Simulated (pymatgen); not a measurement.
# X-ray and neutron powder patterns of Rb₂KFeF₆

Rb₂KFeF₆, cubic, space group Fm3̄m (No. 225), a = 8.869 Å. The two patterns below are simulations from the same structure, for Co Kα₁ radiation (1.7890 Å) and neutrons of 1.594 Å (without magnetic scattering). The axis Q = 4π sin θ/λ doesn’t depend on the wavelength, so lines of the same planes stand at the same place.

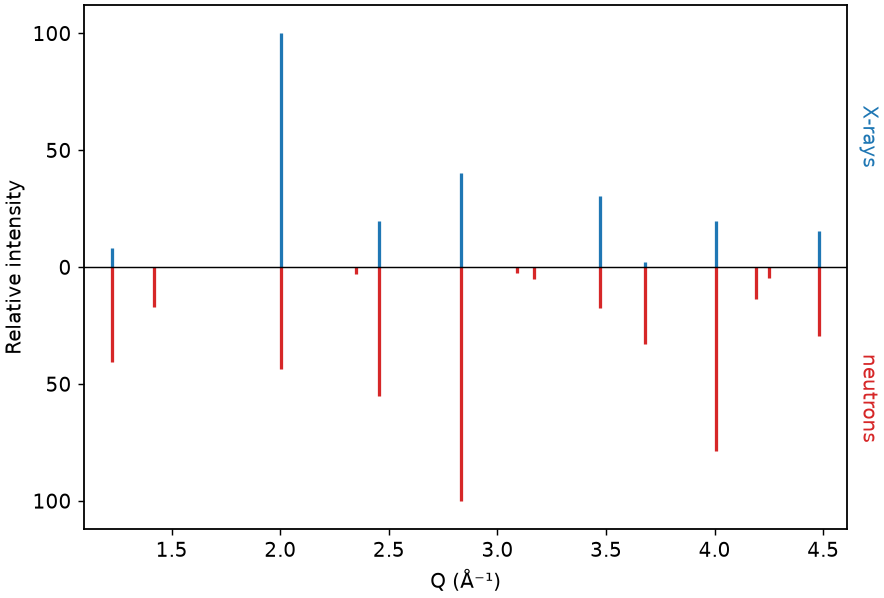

In the range that both cover, (220) (d = 3.136 Å) is the strongest line with X-rays and (400) (d = 2.217 Å) with neutrons. (400) goes from 40 % with X-rays to 100 % with neutrons. (220) goes from 100 % with X-rays to 43 % with neutrons. X-rays scatter from electrons, so Rb with 37 of them outweighs F with 9, and the atoms' scattering falls off towards high Q. Neutrons scatter from nuclei, without such a fall-off, and with scattering lengths that have nothing to do with the number of electrons: 7.1 fm for Rb, 9.4 fm for Fe, 3.7 fm for K and 5.7 fm for F. The X-ray pattern was computed with B factors of 1.1 to 1.7 Å², the neutron pattern with B factors of 1.3 to 2.1 Å². Both patterns are scaled to their strongest line in the range shown; lines under about 2 % are missing.

What the underlying runs cost (pymatgen, KRb2FeF6), all on 1 thread of AMD EPYC 9R45 (Zen 5), shared host:

| run | wall time |
| --- | --- |
| X-ray powder pattern | 1.2 s |
| neutron powder pattern | 1.1 s |
